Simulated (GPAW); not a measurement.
## ZnSe (Stilleite): optical spectrum from first principles

Wanted: where ZnSe (Stilleite) starts to absorb, how strongly, and its refractive index.

Calculated with GPAW 26.7.0; DFT, PBE, plane-wave PAW (GPAW data sets), scalar-relativistic, RPA, optical limit.

### Step 1. The structure

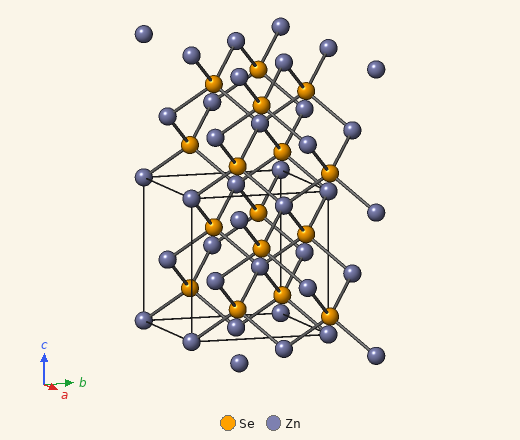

The starting structure, seen slightly off an axis (selenium orange, zinc blue). 2×1×2 cells are drawn. This picture shows the conventional cell, with its axes. Bonds to atoms that aren't drawn are left out. Some periodic images of atoms are drawn too.

Structure file:

```xyz
2
Lattice="0.0000 2.8338 2.8338 2.8338 0.0000 2.8338 2.8338 2.8338 0.0000" Properties=species:S:1:pos:R:3 pbc="T T T"
Se    4.2507    4.2507    4.2507
Zn    0.0000    0.0000    0.0000
```

### Step 2. Dielectric function, RPA

Local fields let the induced charge screen the field inside the cell, which as a rule lowers ε, most along directions where the density is uneven.

df.py

```python
from gpaw.response.df import DielectricFunction

df = DielectricFunction('full.gpw', frequencies={'type': 'nonlinear', 'domega0': 0.03, 'omega2': 8},
                        ecut=50,
                        eta=0.15,
                        nbands=32,
                        txt='df.txt')
for direction in ['x', 'z']:
    df.get_dielectric_function(xc='RPA', direction=direction, filename=f'df_{direction}.csv')
```

The run is started by

```console
$ OMP_NUM_THREADS=1 python df.py
```

Numbers of over 12 decimals in the logs are rounded to 6 here.

Log:

```text
Using integrator: PointIntegrator
NonLinearFrequencyDescriptor(from 0.000 to 49.462 eV, 464 points)
Nonperiodic BCs:  [False False False]
Using integrator: PointIntegrator
NonLinearFrequencyDescriptor(from 0.000 to 49.462 eV, 464 points)
Nonperiodic BCs:  [False False False]

Calculating chi0 body with:
    Ground state adapter containing:
    Number of spins: 1
    Number of kpoints: 1331
    Number of irreducible kpoints: 56
    Number of completely occupied states: 9
    Number of partially occupied states: 9

    Linear response parametrization:
    q_c: [0.0, 0.0, 0.0]
    Number of frequency points: 464
    Planewave cutoff: 50.0
    Number of bands: 32
    Number of planewaves: 27
    Broadening (eta): 0.15

Integrating chi0 body.

Symmetries of q_c:
    Direct symmetries (Uq -> q): 24
    Indirect symmetries (TUq -> q): 24
In total 48 allowed symmetries.

56 groups of equivalent kpoints. 95.792637% reduction.

Integral kind: spectral function

Calculating chi0 optical extensions with:
    Ground state adapter containing:
    Number of spins: 1
    Number of kpoints: 1331
    Number of irreducible kpoints: 56
    Number of completely occupied states: 9
    Number of partially occupied states: 9

    Linear response parametrization:
    Number of frequency points: 464
    Planewave cutoff: 50.0
    Number of bands: 32
    Number of planewaves: 27
    Broadening (eta): 0.15
Integrating chi0 head and wings.

Symmetries of q_c:
    Direct symmetries (Uq -> q): 24
    Indirect symmetries (TUq -> q): 24
In total 48 allowed symmetries.

56 groups of equivalent kpoints. 95.792637% reduction.

Integral kind: spectral function wings
```

Run time: 6 s. Hardware: 1 thread of Intel Xeon Platinum 8559C (Emerald Rapids), shared host; peak memory 0.24 GiB.

Numbers from this step:

```
electronic dielectric constant ε∞, mean over x, y and z (by symmetry where fewer were run) : 6.984
main peak of Im epsilon, first axis                                                        : 5.373 eV
```

Some rows of df_x.csv (energy; Re and Im without local fields; Re and Im with them):

```text
0.000000, 7.704229, -0.000000, 6.984277, 0.000000
0.429336, 7.796197, 0.069408, 7.072021, 0.066494
0.878195, 8.161594, 0.227858, 7.424564, 0.222932
1.347938, 7.964712, 1.211615, 7.185743, 1.220569
1.840057, 9.167779, 1.005458, 8.339446, 0.990379
2.356191, 8.951557, 1.537865, 8.011799, 1.508604
2.898142, 9.872902, 2.927243, 8.770631, 2.817192
3.467895, 7.633377, 6.314668, 6.499527, 6.067770
4.067647, 6.656560, 8.297347, 5.577365, 7.785184
4.699832, 8.704244, 7.249071, 6.747263, 6.181895
5.367152, 5.217537, 14.064834, 4.757295, 10.978466
6.072622, -2.898596, 10.431190, -1.983593, 9.234113
6.819608, 1.466485, 6.708511, 0.922443, 4.421967
7.611886, -3.192756, 7.014513, -1.146481, 6.136430
8.453705, -2.940203, 3.887787, -1.760069, 3.814941
9.349861, -1.651298, 2.532804, -1.104377, 2.321440
10.305790, -1.728133, 2.179200, -0.949924, 2.193417
11.327680, -1.097763, 1.326380, -0.725754, 1.390603
12.422601, -0.895909, 0.939702, -0.657292, 1.109011
13.598673, -0.508386, 0.754532, -0.335831, 0.794131
```

The Im ε, E ∥ x or z has structure finer than the step of the table below, so its rows give means over 0.5 eV, whole bins alone (the curve runs from 0 to 14.0 eV). Peaks (eV: height): 3.38: 7.03, 4.02: 7.99, 5.37: 11.0, 7.55: 6.22.

Values under the direct gap are tails of Lorentzian lines. Table of Im ε, E ∥ x or z by photon energy; means over each step:

```tsv
photon energy (eV)	Im ε, E ∥ x or z
0.5	0.0852
1.0	0.459
1.5	0.851
2.0	1.68
2.5	1.92
3.0	3.16
3.5	5.57
4.0	6.86
4.5	5.61
5.0	7.51
5.5	10.3
6.0	9.15
6.5	4.81
7.0	5.39
7.5	5.76
8.0	4.36
8.5	3.67
9.0	2.85
9.5	2.36
10.0	2.04
10.5	1.98
11.0	1.54
11.5	1.36
12.0	1.43
12.5	1.10
13.0	0.961
13.5	0.825
```

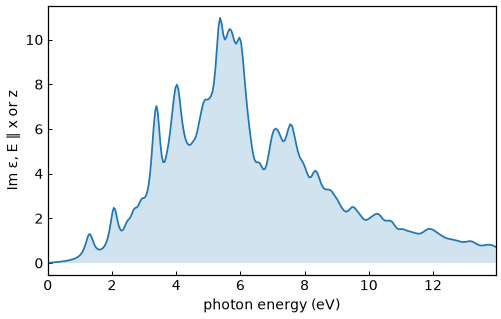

Im ε, E ∥ x or z, plotted against photon energy.

The Re ε, E ∥ x or z by photon energy:

```tsv
photon energy (eV)	Re ε, E ∥ x or z
0	6.98
1	7.60
2	8.44
3	8.92
4	6.77
5	6.03
6	-0.811
7	0.966
8	-1.72
9	-1.66
10	-0.810
11	-0.848
12	-0.666
13	-0.439
```

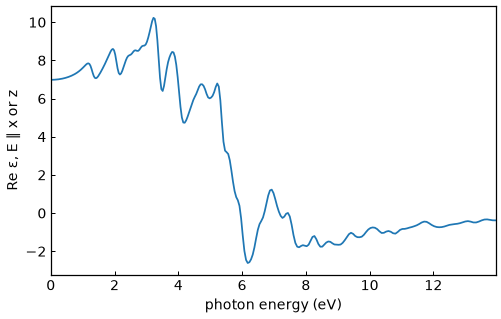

Re ε, E ∥ x or z against photon energy.

The reflectivity at normal incidence, E ∥ x or z has structure finer than the step of the table below, so its rows give means over 0.5 eV, whole bins alone (the curve runs from 0 to 14.0 eV). Peaks (eV: height): 6.12: 46.6, 7.73: 40.9, 9.09: 41.1, 9.75: 37.8, 10.81: 37.7, 12.34: 34.6, 13.34: 33.0.

Reflectivity at normal incidence, E ∥ x or z against photon energy; means over each step:

```tsv
photon energy (eV)	reflectivity at normal incidence, E ∥ x or z (%)
0.5	20.7
1.0	21.9
1.5	21.6
2.0	23.5
2.5	24.1
3.0	27.0
3.5	28.5
4.0	30.2
4.5	26.7
5.0	31.1
5.5	38.1
6.0	43.6
6.5	35.7
7.0	29.7
7.5	35.9
8.0	39.2
8.5	38.8
9.0	40.0
9.5	36.2
10.0	33.0
10.5	34.5
11.0	35.2
11.5	30.3
12.0	30.7
12.5	33.6
13.0	30.9
13.5	30.8
```

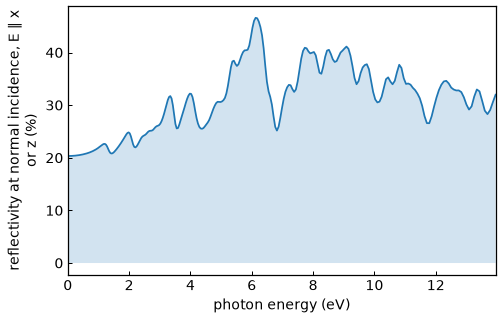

Reflectivity at normal incidence, E ∥ x or z, plotted against photon energy.

The refractive index n and extinction k by photon energy:

```tsv
photon energy (eV)	n	k
0	2.64	0
1	2.76	0.0630
2	2.93	0.366
3	3.02	0.483
4	2.93	1.35
5	2.79	1.32
6	2.14	2.33
7	1.84	1.56
8	1.21	1.79
9	0.913	1.58
10	0.816	1.22
11	0.668	1.14
12	0.693	1.07
13	0.547	0.859
```

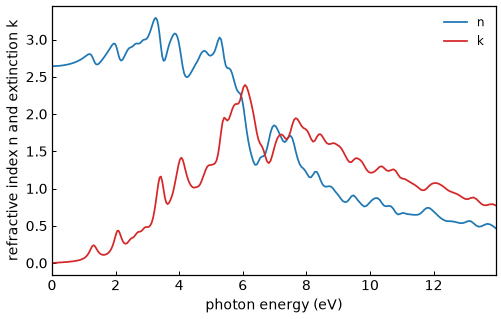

Refractive index n and extinction k, plotted against photon energy.

Values under the direct gap are tails of Lorentzian lines. The loss function −Im 1/ε at q → 0, E ∥ x or z by energy loss; read off at these points:

```tsv
energy loss (eV)	loss function −Im 1/ε at q → 0, E ∥ x or z
0.0	0
1.0	0.00600
2.0	0.0283
3.0	0.0332
4.0	0.0730
5.0	0.0814
6.0	0.0994
7.0	0.169
8.0	0.199
9.0	0.261
10.0	0.432
11.0	0.502
11.6	0.653
12.0	0.561
13.0	0.873
```

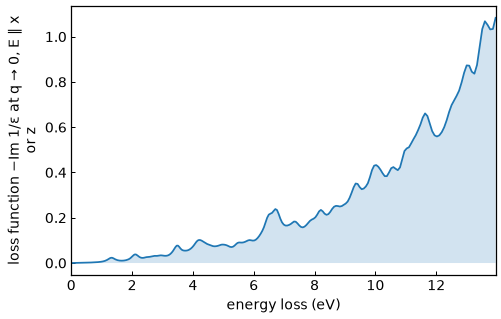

Loss function −Im 1/ε at q → 0, E ∥ x or z against energy loss.

Optical constants at common wavelengths, from n + ik = √ε:

```tsv
wavelength (nm)	n	k	R (%)	1/α
1064	2.80	0.142	22.6	597 nm
633	2.95	0.302	24.8	167 nm
532	2.82	0.260	23.1	163 nm
450	2.95	0.421	25.2	85 nm
365	3.02	1.152	30.9	25 nm
308	2.87	1.389	32.1	18 nm
248	2.79	1.316	30.6	15 nm
```

Below the direct gap, k and the depth come from the tails of the Lorentzian lines, not from transitions.

Rows near the edge hang on the gap, which this functional as a rule makes too small, and phonon-assisted absorption is left out.

### Step 3. Outcome

```
electronic dielectric constant ε∞, mean over x, y and z (by symmetry where fewer were run) (RPA) : 6.98
main peak of Im epsilon, first axis                                                              : 5.37 eV
```

What this shows: At this level (PBE, RPA) ZnSe has ε∞ = 6.98 and n = 2.71 at 1550 nm, and Im ε peaks at 5.4 eV. Local fields change the static value along x from 7.70 to 6.98 (-9 %). Distinct maxima of Im ε, read by a parabola through the highest points, lie at 3.38 eV (7.0), 4.02 eV (8.0), 5.37 eV (11) and 5.67 eV (10). Excitons and phonon-assisted transitions are missing; PBE gaps are as a rule too small, which pulls the onset down and ε∞ up. The sum runs over mesh points, so small or evenly spaced maxima can still be ripples of the mesh. In this version of GPAW the matrix elements of the optical limit are incomplete, which can lower ε − 1 by up to a tenth where first-row anions or d states rule, and shift it by more in d metals.

[Machine, clock and banner lines and Python warnings are left out of the logs.]

[Logs are printed without paths, hosts, clocks, repeated set-up lines and the standing remarks that a program may print on its own settings, such as how far it seeks lower states.]

[Hosts, paths, dates, database ids (printed as entryN), source tags and the programs' standing remarks are cut or masked in the printed files.]
